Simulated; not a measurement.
# CH8BGaSSn: a spread of methods and bases, part 2 of 2

Gaussian basis; the settings change from run to run.

## 9. wB97X/x2c-TZVPPall

Options: atoms shaken by 0.15 Å.

in.yaml

```yaml
crystal:
  periodic: [false, false, false]
  atoms:
    - {symbol: C, position_ang: [-2.102259, 0.183211, 1.513889]}
    - {symbol: B, position_ang: [-0.798608, 0.022417, 0.212554]}
    - {symbol: Sn, position_ang: [1.264274, 0.045121, 0.756323]}
    - {symbol: S, position_ang: [-1.335565, -0.330510, -1.225732]}
    - {symbol: Ga, position_ang: [0.806168, -0.841314, -2.067928]}
    - {symbol: H, position_ang: [-1.738708, 1.477232, 1.599559]}
    - {symbol: H, position_ang: [-3.097931, 0.204622, 1.104730]}
    - {symbol: H, position_ang: [-1.732430, -0.137398, 2.286166]}
    - {symbol: H, position_ang: [2.058706, 1.994527, 0.849052]}
    - {symbol: H, position_ang: [1.756630, 0.087409, -0.603922]}
    - {symbol: H, position_ang: [2.327237, -0.308723, 1.742309]}
    - {symbol: H, position_ang: [1.233649, -2.558256, -2.330016]}
    - {symbol: H, position_ang: [1.095853, 0.159441, -3.336339]}
basis:
  gaussian: {orbitals: x2c-TZVPPall}
hamiltonian: {xc: {name: wB97X}}
output: {forces: true}
```

Started as:

```bash
$ dft run in.yaml --threads 4 --pin off --events-out ev --progress --plain --max-ram 10444MiB
```

Log:

```text
Functional definition: wB97X
  name "wB97X"
  cite "Chai & Head-Gordon, J. Chem. Phys. 128, 084106 (2008) doi:10.1063/1.2834918"
  cite "Becke, J. Chem. Phys. 107, 8554 (1997) doi:10.1063/1.475007"
  parameter omega = 0.3/bohr
  parameter cx = 0.157706
  parameter cx1 = 0.726479
  parameter cx2 = 1.04760
  parameter cx3 = -5.70635
  parameter cx4 = 13.2794
  parameter css1 = -4.33879
  parameter css2 = 18.2308
  parameter css3 = -31.7430
  parameter css4 = 17.2901
  parameter cos1 = 2.37031
  parameter cos2 = -11.3995
  parameter cos3 = 6.58405
  parameter cos4 = -3.78132
  # The coefficients of nought are those of the uniform gas.
  exchange = spin_sum(e_x_unif_sr(omega)*poly(b97_u_x, 1 - cx, cx1, cx2, cx3, cx4)) + cx*exact_x_sr(omega)
      + exact_x_lr(omega)
  correlation = spin_sum(e_c_pw_same_spin*poly(b97_u_same, 1, css1, css2, css3, css4))
      + integral(e_c_pw_opposite_spin*poly(b97_u_opposite, 1, cos1, cos2, cos3, cos4))
2162 factors; their error is unknown
462 factors; integrals over basis functions are off by at most 1.2e-5 eV
mean field evaluation 1: about -233677.4795 eV, gradient 4.8e1 eV
mean field evaluation 2: about -233679.0048 eV, gradient 4.6e1 eV
mean field evaluation 4: about -233682.6811 eV, gradient 2.9e0 eV
mean field evaluation 8: about -233682.7002 eV, gradient 6.8e-2 eV
mean field evaluation 16: about -233683.0747 eV, gradient 4.7e-4 eV
mean field -233683.07468710 eV, -8587.6945986739 hartree, gradient 2.9e-5 eV, S^2 0.000000; 0 other end points of the search recorded, 0 dependent functions left out
the calculation of the forces begins
reference -233683.07464244 eV, -8587.6945970325 hartree; 58, 58 occupied and 266, 266 virtual orbitals, 2162 factors
Total energy: -233683.07464244 eV, -8587.6945970325 hartree
Relativity: scalar
Atom 0 at    -2.102259     0.183211     1.513889 Å, force     1.552303     8.597437   -10.933702 eV/Å
Atom 1 at    -0.798608     0.022417     0.212554 Å, force    -2.749419     0.577691     8.664089 eV/Å
Atom 2 at     1.264274     0.045121     0.756323 Å, force    -2.875180     4.469141     4.408213 eV/Å
Atom 3 at    -1.335565    -0.330510    -1.225732 Å, force    -0.763159    -1.676815    -6.389289 eV/Å
Atom 4 at     0.806168    -0.841314    -2.067928 Å, force    -0.132508    -1.015278    -2.373010 eV/Å
Atom 5 at    -1.738708     1.477232     1.599559 Å, force    -1.467922    -3.463090     0.008895 eV/Å
Atom 6 at    -3.097931     0.204622     1.104730 Å, force    -0.245450    -0.584540     0.542841 eV/Å
Atom 7 at    -1.732430    -0.137398     2.286166 Å, force     2.760282    -4.034141     8.672916 eV/Å
Atom 8 at     2.058706     1.994527     0.849052 Å, force    -1.228523    -1.956848    -0.118511 eV/Å
Atom 9 at     1.756630     0.087409    -0.603922 Å, force     2.626319    -0.655680    -7.207832 eV/Å
Atom 10 at     2.327237    -0.308723     1.742309 Å, force     2.853556    -1.822575     2.886991 eV/Å
Atom 11 at     1.233649    -2.558256    -2.330016 Å, force    -0.454928     2.112947     0.822654 eV/Å
Atom 12 at     1.095853     0.159441    -3.336339 Å, force     0.124629    -0.548251     1.015747 eV/Å
Dipole moment:     0.171096    -0.307454     0.258135 e Å
```

Wall time 32 s (4 threads of Arm Neoverse V2, shared host); peak memory 2 GiB.

Largest force 13.995 eV/Å, dipole 2.10 D.

## 10. r2SCANh/x2c-TZVPPall

This run has multiplicity 3, atoms shaken by 0.08 Å, high accuracy.

in.yaml

```yaml
crystal:
  periodic: [false, false, false]
  atoms:
    - {symbol: C, position_ang: [-1.902442, 0.278812, 1.444151]}
    - {symbol: B, position_ang: [-0.853864, 0.208847, 0.279597]}
    - {symbol: Sn, position_ang: [1.450756, 0.376123, 0.630417]}
    - {symbol: S, position_ang: [-1.154131, -0.717711, -1.269976]}
    - {symbol: Ga, position_ang: [0.792348, -0.802202, -2.346913]}
    - {symbol: H, position_ang: [-1.671244, 1.638801, 1.782421]}
    - {symbol: H, position_ang: [-3.062213, 0.268531, 1.135530]}
    - {symbol: H, position_ang: [-1.898761, -0.221863, 2.256359]}
    - {symbol: H, position_ang: [1.915345, 2.014830, 0.668975]}
    - {symbol: H, position_ang: [1.995971, -0.247071, -1.000672]}
    - {symbol: H, position_ang: [2.147184, -0.766950, 1.710176]}
    - {symbol: H, position_ang: [1.432795, -2.367389, -2.376095]}
    - {symbol: H, position_ang: [1.010286, 0.287593, -3.408280]}
basis:
  gaussian: {orbitals: x2c-TZVPPall}
magnetization: {spin_polarized: true, initial_magnetization: 2}
hamiltonian: {xc: {name: r2SCANh}}
accuracy: high
output: {forces: true}
```

Same command.

Log:

```text
Functional definition: r2SCANh
  name "r2SCANh"
  cite "Bursch, Neugebauer, Ehlert & Grimme, J. Chem. Phys. 156, 134105 (2022) doi:10.1063/5.0086040"
  cite "Furness, Kaplan, Ning, Perdew & Sun, J. Phys. Chem. Lett. 11, 8208 (2020) doi:10.1021/acs.jpclett.0c02405"
  cite "Furness, Kaplan, Ning, Perdew & Sun, J. Phys. Chem. Lett. 11, 9248 (2020) doi:10.1021/acs.jpclett.0c03077"
  parent r2scan
  parameter a = 0.1
  parameter k0 = 0.174
  parameter k1 = 0.065
  parameter a1 = 4.9479
  exchange = (1 - a)*r2scan_x(k0 = k0, k1 = k1, a1 = a1) + a*exact_x
  correlation = r2scan_c
5720 factors; integrals over basis functions are off by at most 1.1e-7 eV
mean field evaluation 1: about -233663.8827 eV, gradient 4.6e1 eV
mean field evaluation 2: about -233622.6802 eV, gradient 8.6e1 eV
mean field evaluation 4: about -233673.5441 eV, gradient 8.8e0 eV
mean field evaluation 8: about -233674.0352 eV, gradient 7.0e-1 eV
mean field evaluation 16: about -233674.0904 eV, gradient 1.6e-2 eV
mean field evaluation 32: about -233674.0904 eV, gradient 2.1e-5 eV
mean field evaluation 64: about -233673.9193 eV, gradient 1.7e0 eV
mean field -233674.09036751 eV, -8587.3644310188 hartree, gradient 7.0e-8 eV, S^2 2.012766; 7 other end points of the search recorded, 0 dependent functions left out
the calculation of the forces begins
reference -233674.09037166 eV, -8587.3644311712 hartree; 59, 57 occupied and 265, 267 virtual orbitals, 5720 factors
Total energy: -233674.09037166 eV, -8587.3644311712 hartree
Relativity: scalar
Atom 0 at    -1.902442     0.278812     1.444151 Å, force    -1.486738     7.900283    -5.173827 eV/Å
Atom 1 at    -0.853864     0.208847     0.279597 Å, force    -1.226640    -0.185965    -0.297824 eV/Å
Atom 2 at     1.450756     0.376123     0.630417 Å, force    -0.605813    -0.781544    -0.624221 eV/Å
Atom 3 at    -1.154131    -0.717711    -1.269976 Å, force     0.179164    -0.350549     0.507699 eV/Å
Atom 4 at     0.792348    -0.802202    -2.346913 Å, force     0.970295    -1.352376    -0.391200 eV/Å
Atom 5 at    -1.671244     1.638801     1.782421 Å, force    -1.048588    -3.853395    -0.377308 eV/Å
Atom 6 at    -3.062213     0.268531     1.135530 Å, force     2.636647     0.281131     0.094484 eV/Å
Atom 7 at    -1.898761    -0.221863     2.256359 Å, force     0.714976    -3.474944     5.728341 eV/Å
Atom 8 at     1.915345     2.014830     0.668975 Å, force     0.034073    -0.042030     0.143842 eV/Å
Atom 9 at     1.995971    -0.247071    -1.000672 Å, force    -0.043658     0.233497     0.337444 eV/Å
Atom 10 at     2.147184    -0.766950     1.710176 Å, force     0.306160     0.117072     0.030600 eV/Å
Atom 11 at     1.432795    -2.367389    -2.376095 Å, force    -0.575533     1.438752     0.060488 eV/Å
Atom 12 at     1.010286     0.287593    -3.408280 Å, force     0.145655     0.070068    -0.038518 eV/Å
Dipole moment:     0.417054     0.182995     0.343765 e Å
```

It took 3.4 min on 4 threads of Arm Neoverse V2, shared host; peak memory 4.7 GiB.

Largest force 9.560 eV/Å, dipole 2.74 D, ⟨S²⟩ 2.013.

## 11. All runs side by side

```
               level  charge  multiplicity               geometry  functions  energy (eV)     time
   r2SCAN0/def2-SVPD       0             1                 shaken        201   -70872.840     11 s
r2SCANh/ANO-RCC-VTZP       0             1                relaxed        317  -233675.811     45 s
   PBE0/ANO-RCC-VTZP       0             1                relaxed        317  -233656.546  3.4 min
   B2PLYP/def2-TZVPD       0             1   shaken, point charge        302   -71296.289     47 s
     BLYP/def2-mTZVP       0             1                relaxed        156   -70889.505    2.2 s
     SPW92/def2-SVPD       1             2                relaxed        201   -70721.276    7.5 s
   wB97X/def2-mTZVPP       0             1  relaxed, point charge        177   -70892.836    8.5 s
  wB97X/x2c-TZVPPall       0             1                 shaken        324  -233683.075     32 s
r2SCANh/x2c-TZVPPall       0             3                 shaken        324  -233674.090  3.4 min
```

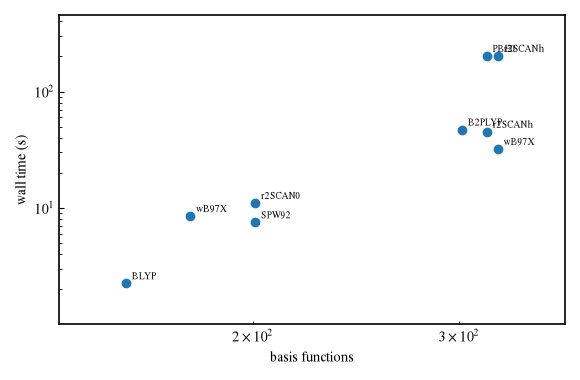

Wall time against the number of basis functions (shared host).

## 12. Outcome

What follows sums up all 2 parts.

| quantity | value |
| --- | --- |
| runs | 9 |
| quickest | BLYP/def2-mTZVP, 2.2 s |
| slowest | r2SCANh/x2c-TZVPPall, 3.4 min |
| spread of total energies, same state and geometry | 162786.3 eV |

**Reading.** r2SCANh/x2c-TZVPPall took 90 times as long as BLYP/def2-mTZVP. The jobs differ in tasks and options as well as level. Total energies at one charge and spin differ by 162786 eV between levels, so only differences within one level mean anything. Some of these runs are scalar-relativistic and others not, which shifts the totals of all-electron atoms past neon by several eV an atom and more; core potentials, where a basis has them, take the core out of the total altogether. At the PBE0-D4/def2-TZVP geometry and in the same state, the sound runs without point charges leave forces up to 0.34 eV/Å (r2SCANh/ANO-RCC-VTZP), against 14.0 eV/Å where the atoms were moved.
